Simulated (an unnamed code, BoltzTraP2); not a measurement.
**Band extrema and thermoelectric coefficients of Cu3N**

Wanted: the gap, valleys, effective masses and constant-relaxation-time transport of Cu3N.

Calculated with the unnamed code; DFT PBE, scalar-relativistic, plane waves, PAW.

The database entry behind the starting cell differs from later determinations by our own check (0.1 to 0.3 % short, probably kX units), so it need not match the best structure at ambient conditions.

### 1. Set-up

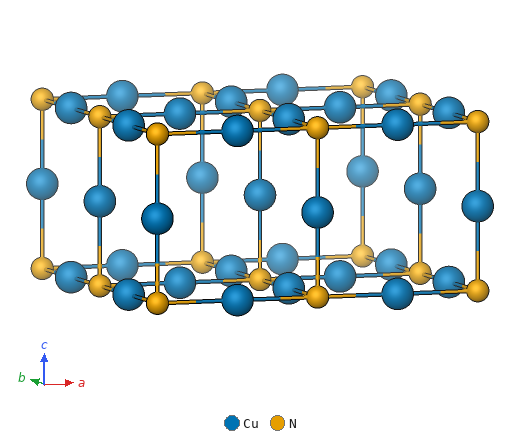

Start, viewed slightly off an axis; copper blue, nitrogen orange. 2×2×1 cells are drawn. Some periodic images of atoms are drawn too.

### 2. A first look on a coarse mesh

A coarse mesh with broad smearing shows cheaply whether there is a gap and how far the cell is from rest. The later settings follow from it.

input.yaml

```yaml
crystal:
  lattice:
    - [3.807, 0.0, 0.0]
    - [0.0, 3.807, 0.0]
    - [0.0, 0.0, 3.807]
  atoms:
    - { symbol: Cu, position: [0.5, 0.0, 0.0] }
    - { symbol: Cu, position: [0.0, 0.5, 0.0] }
    - { symbol: Cu, position: [0.0, 0.0, 0.5] }
    - { symbol: "N", position: [0.0, 0.0, 0.0] }
kpoints:
  mp_grid: { grid: [6, 6, 6] }
hamiltonian:
  xc: pbe
scf:
  occupations: { method: gaussian, width: 0.1 }
output:
  forces: true
  stress: true
  eigenvalues: true
```

Started as:

```console
dft run input.yaml --threads 2 --pin off --max-ram 5120MiB --backend cpu --events-out ev --progress --plain --runs-dir out
```

Numbers of over 12 decimals in the logs are rounded to 6 here.

Output:

```text
Engine: dft, aarch64-unknown-linux-gnu
Pseudopotentials: kind: paw
Pseudopotential: Cu, paw, valence charge 19, recommended cutoff 420 eV (normal), Cu.paw
Pseudopotential: N, paw, valence charge 5, recommended cutoff 420 eV (normal), N.paw
Functional definition: PBE
  parameter kappa = 0.804
  parameter beta = 0.066725
  exchange = pbe_x(kappa = kappa, mu = beta*pi^2/3)
  correlation = pbe_c(beta = beta)
Crystal: 4 atoms, lattice volume = 55.176 Å³
Basis set: ecut = 420 eV, 1045 PW (Γ), exchange–correlation on 54×54×54 points (8 copies of the dense FFT grid, shifted against one another)
Bands: 38, of which v1, the nominal top of the filled ones, is band 31 counted from 1 (30 counted from 0)
Symmetry: 48 space group operations
Space group: Pm-3m (ITA 221), of the structure as read, at distance tolerance 3.8e-5 Å
k-points: 20 of 216
Non-local potential: Cu, projectors of the file, l = 0: 3, l = 1: 2, l = 2: 3, l = 3: 1
Non-local potential: N, projectors of the file, l = 0: 2, l = 1: 2, l = 2: 1
PAW form: soft (Blöchl's): semilocal exchange-correlation on the pseudo side does not see the compensation charge
PAW one-centre angular grid: Cu, 590 points (default); XC on 64 Gauss nodes
PAW one-centre angular grid: N, 110 points (default); XC on 64 Gauss nodes
Initial density: superposition of atomic densities (neutral atoms: chi_scale 0, normalization atom), corrected by the library's trained network
Initial wavefunctions: pseudopotential atomic-orbital guess
Functional: x = pbe(κ = 0.804, μ = 0.219515), c = pbe(β = 0.066725)
SCF iter   1: F=—  HF=-20258.320378 eV  |F-HF|=—  |Δ(HF+E_count)|=         —  Δρ=3.91e-3  dr2=4.58e-3  ethr=1.77e-3  ⟨swp⟩=5.8  Hψ=2672  notcnv=0  defer=4
preconditioner: auto → Resta (q_TF=auto, 2.782 Å⁻¹)  ε∞=11.0  [insulator: Δε(μ)=0.183 eV  Ē_g=9.728 eV  σ=0.100 eV  W_gap=0.81  n_scr=18 (ndim 8)  ℏωp=30.8 eV  f_vac=0.120  D(μ)=0.14/eV (n_scr^D=0)  ε∞_Penn≈11.0]
SCF iter   2: F=—  HF=-20258.320559 eV  |F-HF|=—  |Δ(HF+E_count)|=   1.81e-4  Δρ=2.13e-3  dr2=9.47e-4  ethr=7.39e-6  ⟨swp⟩=2.0  Hψ=1333  notcnv=0  defer=4
SCF iter   3: F=—  HF=-20258.320265 eV  |F-HF|=—  |Δ(HF+E_count)|=   2.94e-4  Δρ=1.16e-3  dr2=4.36e-4  ethr=1.53e-6  ⟨swp⟩=2.0  Hψ=1263  notcnv=0
automatic band count: iteration 3 solves 37 bands in place of 38: the levels show a gap, and the empty bands left out lie too high to hold charge; the band table lists the bands solved (type scf.n_extra_bands for more)
SCF iter   4: F=—  HF=-20258.320278 eV  |F-HF|=—  |Δ(HF+E_count)|=   1.34e-5  Δρ=3.99e-4  dr2=4.53e-5  ethr=7.03e-7  ⟨swp⟩=2.1  Hψ=881  notcnv=0
SCF iter   5: F=—  HF=-20258.320265 eV  |F-HF|=—  |Δ(HF+E_count)|=   1.37e-5  Δρ=1.73e-4  dr2=9.10e-6  ethr=7.30e-8  ⟨swp⟩=2.0  Hψ=1059  notcnv=0
SCF iter   6: F=—  HF=-20258.320272 eV  |F-HF|=—  |Δ(HF+E_count)|=   7.38e-6  Δρ=3.55e-5  dr2=7.90e-7  ethr=1.47e-8  ⟨swp⟩=2.0  Hψ=1016  notcnv=0
SCF iter   7: F=—  HF=-20258.320273 eV  |F-HF|=—  |Δ(HF+E_count)|=   1.05e-6  Δρ=2.05e-5  dr2=2.70e-7  ethr=1.27e-9  ⟨swp⟩=2.0  Hψ=1017  notcnv=0
SCF iter   8: F=-20258.320273 eV  HF=-20258.320273 eV  |F-HF|=1.28e-8  |Δ(HF+E_count)|=   3.00e-7  Δρ=3.92e-6  dr2=1.83e-8  ethr=1.61e-10  ⟨swp⟩=6.2  Hψ=2848  notcnv=0
SCF 1 converged in 8 iterations: F = -20258.320273 eV  dr2 = 1.83e-8
  greatest PAW one-centre occupation: 1.000 electrons in one spin orbital (limit 2), on the Cu atom at site 2 (counted from 0), in its partial waves of l = 0
SCF converged after 8 iterations
Free energy (F): -20258.320273 eV
Harris-Foulkes:  -20258.320273 eV  (|F-HF|=1.28e-8)
Internal energy: -20258.319428 eV  (E = F + TS)
E sigma→0 (E₀):  -20258.319850 eV
Entropy (-TS):   -0.000846 eV (-0.211 meV/atom)
Fermi energy:    11.362420 eV
--- Per-component energies (eV) ---
  E_band       = -1384.792904
  E_kinetic    = 1028.178846
  E_local      = -15424.793511  (includes V_loc(G=0)·N_el)
  E_nonlocal   = 1225.903218
  E_hartree    = 6796.219013
  E_xc         = -325.367859
  E_vxc        = -418.570064  (∫ρ·V_xc dr)
  E_paw        = -5123.398458  (= ΣΔE_a)
  E_vpaw       = -1387.940812  (= ΣTr[D̂ρ^β])
  E_aug_tail   = 0.000981  (compensation charges beyond the density's cutoff)
  E_ewald      = -8435.061658
  E_smearing   = -0.000846  (= −TS)
  E_closure    = 0.000000  (closes the sum)
  Σ components = -20258.320273   (vs F -20258.320273, Δ=0.00e0)
--- Forces (eV/Å), atoms counted from 1 ---
  atom   1  Cu    -0.00000000    -0.00000000    -0.00000000
  atom   2  Cu     0.00000000     0.00000000    -0.00000000
  atom   3  Cu     0.00000000    -0.00000000    -0.00000000
  atom   4  N     -0.00000000     0.00000000     0.00000000
  max |Σ_I F_I| component: 8.70e-29 eV/Å
--- Stress (GPa, compression-positive) ---
        2.058902       0.000000       0.000000
       -0.000000       2.058902       0.000000
       -0.000000       0.000000       2.058902
  P = ⅓ Tr σ = 2.0589 GPa (20.589 kbar)
--- Band table (eV; the first three rows and the last of 20) ---
  k-point 0: bands = [... 27 lower, 9.4594, 9.4594, 9.4594, 9.5085, 12.2935, 16.5528, 16.5528, 17.8495, ... 2 higher]
  k-point 1: bands = [... 27 lower, 9.4394, 9.4595, 9.5366, 9.5366, 12.5800, 15.5201, 16.7215, 17.9802, ... 2 higher]
  k-point 2: bands = [... 27 lower, 9.2538, 9.4597, 9.7389, 9.7389, 12.8776, 14.7205, 17.2639, 18.2813, ... 2 higher]
  k-point 19: bands = [... 27 lower, 9.4211, 11.2801, 11.2801, 11.2801, 12.0426, 12.0426, 12.0426, 17.4192, ... 2 higher]
```

Elapsed: 1.3 s, on 2 threads of Arm Neoverse V2, shared host; peak memory 0.32 GiB; 2.5 s of CPU time.

This step gave:

| Item | Value |
| --- | --- |
| free energy | -20258.3203 eV |
| energy at zero smearing | -20258.3199 eV |
| smearing term TS | 8.46e-4 eV |
| pressure | 2.059 GPa |
| energy per atom | -5064.5800 eV |
| volume per atom | 13.79 Å³ |
| VBM k | -0.5, -0.5, -0.5 |
| CBM k | 0, -0.5, -0.5 |
| gap on the ground-state mesh | 0.1653 eV |
| direct gap on the ground-state mesh | 0.7055 eV |

The cell starts compressed (2.1 GPa), and the mesh shows a gap of 0.17 eV.

### 3. Relaxation

Band edges move by tens of meV for each per cent of volume, so cell and ions are relaxed before anything is read from the bands.

input.yaml, the sections that differ from step 2:

```yaml
kpoints:
  mp_grid: { grid: [10, 10, 10] }
scf:
  occupations: { method: gaussian, width: 0.01 }
relax:
  adjacent_minimum: "off"
  f_tol: 0.005
  max_steps: 80
  cell: { stress_tol: 0.05 }
# crystal, hamiltonian, output: as in step 2
```

Output:

```text
[...]
Crystal: 4 atoms, lattice volume = 55.176 Å³
Basis set: ecut = 420 eV, 1045 PW (Γ), exchange–correlation on 54×54×54 points (8 copies of the dense FFT grid, shifted against one another)
Bands: 38, of which v1, the nominal top of the filled ones, is band 31 counted from 1 (30 counted from 0)
Symmetry: 48 space group operations
[...]
k-points: 56 of 1000
[...]
SCF iter   1: F=—  HF=-20258.329436 eV  |F-HF|=—  |Δ(HF+E_count)|=         —  Δρ=3.52e-3  dr2=3.48e-3  ethr=1.77e-3  ⟨swp⟩=5.4  Hψ=7368  notcnv=0
[...]
SCF iter   8: F=-20258.329573 eV  HF=-20258.329573 eV  |F-HF|=1.13e-8  |Δ(HF+E_count)|=   2.08e-7  Δρ=2.92e-6  dr2=8.92e-9  ethr=1.61e-10  ⟨swp⟩=7.1  Hψ=8349  notcnv=0
SCF 1 converged in 8 iterations: F = -20258.329573 eV  dr2 = 8.92e-9
[...]
relax step   1: F+E_penalty+E_count = -20258.32957299 eV  Δ(F+E_penalty+E_count) = +0.000e0 eV  max|allowed force component| = 2.546e-29 eV/Å  Δτ_max = 0.0000 Å  P = +1.934 GPa  Ω = 55.176 Å³  (8 SCF iters, dr2 threshold 1.00e-7 eV, accepted)
Crystal: 4 atoms, lattice volume = 55.549 Å³
[...]
iter 1 solved again at ethr=3.60e-6 eV; its pass at ethr=3.10e-3 eV (dr2=2.23e-3 eV) is discarded
[...]
SCF iter   6: F=-20258.332513 eV  HF=-20258.332513 eV  |F-HF|=1.52e-8  |Δ(HF+E_count)|=   8.67e-7  Δρ=1.10e-5  dr2=2.30e-8  ethr=6.45e-10  ⟨swp⟩=3.0  Hψ=7770  notcnv=0
SCF 2 converged in 6 iterations: F = -20258.332513 eV  dr2 = 2.30e-8
[...]
relax step   2: F+E_penalty+E_count = -20258.33251297 eV  Δ(F+E_penalty+E_count) = -2.940e-3 eV  max|allowed force component| = 1.387e-29 eV/Å  Δτ_max = 0.0000 Å  P = +1.090 GPa  Ω = 55.549 Å³  energy of the carried Pulay correction = -5.748e-4 eV  (6 SCF iters, dr2 threshold 4.00e-7 eV, accepted)
Crystal: 4 atoms, lattice volume = 56.038 Å³
[...]
SCF iter   6: F=-20258.333461 eV  HF=-20258.333461 eV  |F-HF|=2.67e-8  |Δ(HF+E_count)|=   1.45e-6  Δρ=1.27e-5  dr2=3.36e-8  ethr=6.45e-10  ⟨swp⟩=3.0  Hψ=8193  notcnv=0
SCF 3 converged in 6 iterations: F = -20258.333461 eV  dr2 = 3.36e-8
relax step   3: F+E_penalty+E_count = -20258.33346095 eV  Δ(F+E_penalty+E_count) = -9.480e-4 eV  max|allowed force component| = 7.576e-29 eV/Å  Δτ_max = 0.0000 Å  P = +0.030 GPa  Ω = 56.038 Å³  energy of the carried Pulay correction = -1.323e-3 eV  (6 SCF iters, dr2 threshold 4.00e-7 eV, accepted)
[...]
relax step   4: F+E_penalty+E_count = -20258.33483242 eV  Δ(F+E_penalty+E_count) = -1.371e-3 eV  max|allowed force component| = 1.247e-28 eV/Å  Δτ_max = 0.0000 Å  P = +0.052 GPa  Ω = 56.038 Å³  stress off target by 5.25e-2 GPa  SCF on the basis re-selected at this cell (its energy is not comparable with the rows above)  (8 SCF iters)
[...]
relax step   5: F+E_penalty+E_count = -20258.33479922 eV  Δ(F+E_penalty+E_count) = +3.320e-5 eV  max|allowed force component| = 1.537e-28 eV/Å  Δτ_max = 0.0000 Å  P = +0.001 GPa  Ω = 56.063 Å³  energy of the carried Pulay correction = -3.730e-5 eV  (5 SCF iters, dr2 threshold 6.88e-9 eV, accepted)
[...]
SCF iter   5: F=-20258.334823 eV  HF=-20258.334823 eV  |F-HF|=2.55e-11  |Δ(HF+E_count)|=  4.37e-11  Δρ=3.22e-7  dr2=3.89e-11  ethr=1.00e-12  ⟨swp⟩=4.4  Hψ=7406  notcnv=0
SCF 6 converged in 5 iterations: F = -20258.334823 eV  dr2 = 3.89e-11
relax step   6: F+E_penalty+E_count = -20258.33482318 eV  Δ(F+E_penalty+E_count) = -2.397e-5 eV  max|allowed force component| = 3.330e-29 eV/Å  Δτ_max = 0.0000 Å  P = +0.002 GPa  Ω = 56.063 Å³  stress off target by 1.83e-3 GPa  SCF on the basis re-selected at this cell (its energy is not comparable with the rows above)  (5 SCF iters)
[...]
SCF converged after 5 iterations
Free energy (F): -20258.334823 eV
[...]
Internal energy: -20258.334823 eV  (E = F + TS)
E sigma→0 (E₀):  -20258.334823 eV
Fermi energy:    11.110752 eV
[...]
--- Stress (GPa, compression-positive) ---
        0.001828      -0.000000       0.000000
       -0.000000       0.001828       0.000000
        0.000000       0.000000       0.001828
  P = ⅓ Tr σ = 0.0018 GPa (0.018 kbar)
--- Band table (eV; the first three rows and the last of 56) ---
  k-point 0: bands = [... 27 lower, 9.2193, 9.2193, 9.2193, 9.2675, 11.9685, 16.2129, 16.2129, 17.5522, ... 3 higher]
  k-point 1: bands = [... 27 lower, 9.2194, 9.2430, 9.2465, 9.2465, 12.0851, 15.7111, 16.2724, 17.5998, ... 3 higher]
  k-point 2: bands = [... 27 lower, 9.1714, 9.2195, 9.3284, 9.3284, 12.3455, 14.9927, 16.4564, 17.7318, ... 3 higher]
  k-point 55: bands = [... 27 lower, 9.1822, 10.9992, 10.9992, 10.9992, 11.8235, 11.8235, 11.8235, 17.1472, ... 3 higher]
--- Relaxed structure (4 steps of the walk, 4 accepted, 2 SCFs on fresh bases) ---
  F+E_penalty+E_count = -20258.33482318 eV   max|allowed force component| = 3.330e-29 eV/Å   (the final SCF, on the basis selected at the relaxed cell)
  cell:  # Å, volume = 56.0627 Å³
    - [3.827290, 0, 0]
    - [0, 3.827290, 0.0]
    - [0, 0.0, 3.827290]
  atoms:
    - { symbol: Cu, position: [0.500000, 0, 0] }
    - { symbol: Cu, position: [0, 0.500000, 0] }
    - { symbol: Cu, position: [0, 0, 0.500000] }
    - { symbol: N, position: [0, 0, 0] }
```

Elapsed: 21 s, on 2 threads; peak memory 0.39 GiB.

Relaxation path:

| step | energy less that of the first step (eV) | largest force component (eV/Å) | pressure (GPa) | volume (Å³) |
| --- | --- | --- | --- | --- |
| 1 | 0.0000 | 0.0000 | 1.93 | 55.18 |
| 2 | -0.0029 | 0.0000 | 1.09 | 55.55 |
| 3 | -0.0039 | 0.0000 | 0.03 | 56.04 |
| 4* | -0.0053 | 0.0000 | 0.05 | 56.04 |
| 5 | -0.0052 | 0.0000 | 0.00 | 56.06 |
| 6* | -0.0053 | 0.0000 | 0.00 | 56.06 |

Relaxation steps marked * repeat the geometry before them on a plane-wave basis chosen anew for their cell, so energy and pressure can jump there.

Forces are held to the 48 operations that the run works with; a distortion that breaks them can't arise in this run.

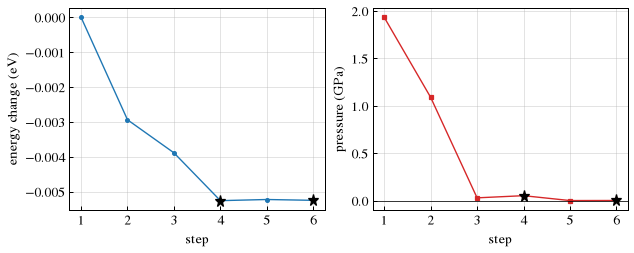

Energy and pressure along the relaxation. Stars mark steps on a basis chosen anew.

| conventional cell, symmetrised | before | after | change |
| --- | --- | --- | --- |
| a (Å) | 3.807 | 3.827 | +0.5 % |
| b (Å) | 3.807 | 3.827 | +0.5 % |
| c (Å) | 3.807 | 3.827 | +0.5 % |
| volume (Å³/atom) | 13.79 | 14.02 | +1.6 % |

The relaxed structure:

```xyz
4
Lattice="3.8273 0.0000 0.0000 0.0000 3.8273 0.0000 0.0000 0.0000 3.8273" Properties=species:S:1:pos:R:3 pbc="T T T"
Cu    1.9136    0.0000    0.0000
Cu    0.0000    1.9136    0.0000
Cu    0.0000    0.0000    1.9136
N     0.0000    0.0000    0.0000
```

Numbers from this step:

* free energy: -20258.3348 eV
* pressure: 0.001828 GPa
* energy per atom: -5064.5837 eV
* volume per atom: 14.02 Å³
* gap on the ground-state mesh: 0.2231 eV
* direct gap on the ground-state mesh: 0.7523 eV

The relaxation ends with a pressure of 0.00 GPa.

### 4. Tight relaxation

The runs that follow take small differences, which need a base closer to rest than an ordinary relaxation gives.

input.yaml, the sections that differ from step 3:

```yaml
crystal:
  lattice:
    - [3.8272904701, 0.0, 0.0]
    - [0.0, 3.8272904701, 0.0]
    - [0.0, 0.0, 3.8272904701]
  atoms:
    - { symbol: Cu, position: [0.5, 0.0, 0.0] }
    - { symbol: Cu, position: [0.0, 0.5, 0.0] }
    - { symbol: Cu, position: [0.0, 0.0, 0.5] }
    - { symbol: "N", position: [0.0, 0.0, 0.0] }
relax:
  adjacent_minimum: "off"
  f_tol: 0.001
  max_steps: 60
  cell: { stress_tol: 0.01 }
# kpoints, hamiltonian, scf, output: as in step 3
```

Output:

```text
[...]
Crystal: 4 atoms, lattice volume = 56.063 Å³
Basis set: ecut = 420 eV, 1045 PW (Γ), exchange–correlation on 54×54×54 points (8 copies of the dense FFT grid, shifted against one another)
Bands: 38, of which v1, the nominal top of the filled ones, is band 31 counted from 1 (30 counted from 0)
Symmetry: 48 space group operations
[...]
k-points: 56 of 1000
[...]
--- Relaxed structure (1 steps of the walk, 1 accepted, 1 SCFs on fresh bases) ---
[...]
cell:  # Å, volume = 56.0627 Å³
    - [3.8272904701, 0.0, 0.0]
    - [0.0, 3.8272904701, 0.0]
    - [0.0, 0.0, 3.8272904701]
  atoms:
    - { symbol: Cu, position: [0.500000, 0.0, 0.0] }
    - { symbol: Cu, position: [0.0, 0.500000, 0.0] }
    - { symbol: Cu, position: [0.0, 0.0, 0.500000] }
    - { symbol: N, position: [0.0, 0.0, 0.0] }
[key lines of the parts left out:]
SCF converged after 9 iterations
Free energy (F): -20258.334823 eV
Fermi energy:    11.110754 eV
P = ⅓ Tr σ = 0.0018 GPa (0.018 kbar)
```

Run time: 8.4 s. Hardware: 2 threads; peak memory 0.39 GiB.

Little changed from the start: no atom moved by 0.005 Å and no cell edge by 0.1 %.

This step gave:

- pressure: 0.001804 GPa

### 5. Bands over the whole zone

A mesh of 16×16×16 points at fixed density shows where the extrema lie and feeds the interpolation.

input.yaml, the sections that differ from step 4:

```yaml
kpoints:
  mp_grid: { grid: [10, 10, 10] }
  band_path:
    path:
      - [[0.0, 0.0, 0.0], [0.0, 0.5, 0.0], [0.5, 0.5, 0.0], [0.0, 0.0, 0.0], [0.5, 0.5, 0.5], [0.0, 0.5, 0.0]]
      - [[0.5, 0.5, 0.5], [0.5, 0.5, 0.0]]
    npoints: 8
scf:
  occupations: { method: gaussian, width: 0.01 }
  n_extra_bands: 10
output:
  eigenvalues: true
  boltztrap: { nscf_kmesh: [16, 16, 16] }
checkpoint:
  read: start.run
  write: ck
  compress: false
  write_wavefunctions: false
  write_every: 100000
# crystal, hamiltonian: as in step 4
# relax: removed
```

Output:

```text
Warning: checkpoint.read: basis.xc_grid differs: saved 2, current 1 (points along each axis for each point of the dense box; where the key is left out runs that use forces, runs that use the stress, dielectric runs by a finite field, finite-displacement phonons, runs of phonons.displacement_patterns under a GGA or a meta-GGA, phonons by method: dfpt, dielectric runs by the response, runs on support functions, runs on [...]
[...]
Crystal: 4 atoms, lattice volume = 56.063 Å³
Basis set: ecut = 420 eV, 1045 PW (Γ)
Bands: 41, of which v1, the nominal top of the filled ones, is band 31 counted from 1 (30 counted from 0)
Symmetry: 48 space group operations
[...]
k-points: 56 of 1000
[...]
SCF iter   2: F=-20258.334915 eV  HF=-20258.334915 eV  |F-HF|=4.91e-10  |Δ(HF+E_count)|=   4.86e-8  Δρ=2.26e-6  dr2=7.30e-10  ethr=6.52e-12  ⟨swp⟩=4.6  Hψ=7527  notcnv=0
SCF 1 converged in 2 iterations: F = -20258.334915 eV  dr2 = 7.30e-10
[...]
NSCF: frozen V_eff on 50 k-points
[...]
SCF converged after 2 iterations
Free energy (F): -20258.334915 eV
[...]
Internal energy: -20258.334915 eV  (E = F + TS)
E sigma→0 (E₀):  -20258.334915 eV
Fermi energy:    11.110753 eV
[...]
--- Band table (eV; the first three rows and the last of 56) ---
  k-point 0: bands = [... 27 lower, 9.2193, 9.2193, 9.2193, 9.2675, 11.9684, 16.2130, 16.2130, 17.5522, ... 6 higher]
  k-point 1: bands = [... 27 lower, 9.2194, 9.2430, 9.2465, 9.2465, 12.0850, 15.7111, 16.2725, 17.5998, ... 6 higher]
  k-point 2: bands = [... 27 lower, 9.1714, 9.2195, 9.3284, 9.3284, 12.3454, 14.9927, 16.4565, 17.7318, ... 6 higher]
  k-point 55: bands = [... 27 lower, 9.1822, 10.9992, 10.9992, 10.9992, 11.8236, 11.8236, 11.8236, 17.1472, ... 6 higher]
```

It took 11 s on 2 threads; peak memory 0.41 GiB; 22 s of CPU time.

Numbers from this step:

```yaml
free_energy: -20258.3349 eV
```

Electronic bands along the path, in eV, zero at the Fermi level of the run; v1 is the highest filled band, c1 the lowest empty one:

| point | v4 | v3 | v2 | v1 | c1 | c2 | c3 | c4 |
| --- | --- | --- | --- | --- | --- | --- | --- | --- |
| Γ | -1.89 | -1.89 | -1.89 | -1.84 | 0.86 | 5.10 | 5.10 | 6.44 |
| X | -2.23 | -1.89 | -1.49 | -1.49 | 1.41 | 3.21 | 6.54 | 7.05 |
| M | -2.19 | -1.15 | -1.15 | -0.79 | 0.11 | 3.36 | 4.68 | 4.68 |
| Γ | -1.89 | -1.89 | -1.89 | -1.84 | 0.86 | 5.10 | 5.10 | 6.44 |
| R | -1.93 | -0.11 | -0.11 | -0.11 | 0.71 | 0.71 | 0.71 | 6.04 |
| X | -2.23 | -1.89 | -1.49 | -1.49 | 1.41 | 3.21 | 6.54 | 7.05 |
| jump to R | -1.93 | -0.11 | -0.11 | -0.11 | 0.71 | 0.71 | 0.71 | 6.04 |
| M | -2.19 | -1.15 | -1.15 | -0.79 | 0.11 | 3.36 | 4.68 | 4.68 |

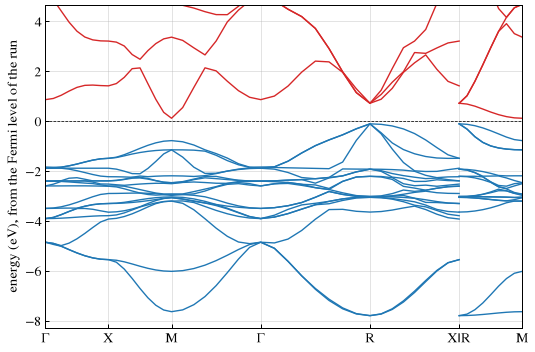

Electronic bands along the path; lines of filled and empty bands in two colours.

On this path the gap is indirect, 0.22 eV, with the valence top at R and the conduction bottom at M. The least direct gap is 0.75 eV.

(Continued in part 2 of 2.)

[Launcher and loader lines and one remark on files are left out of these logs.]

[Logs are printed without paths, hosts, clocks, repeated set-up lines and the standing remarks that a program may print on its own settings, such as how far it seeks lower states.]

[Hosts, paths, dates, database ids (printed as entryN), source tags and the programs' standing remarks are cut or masked in the printed files.]
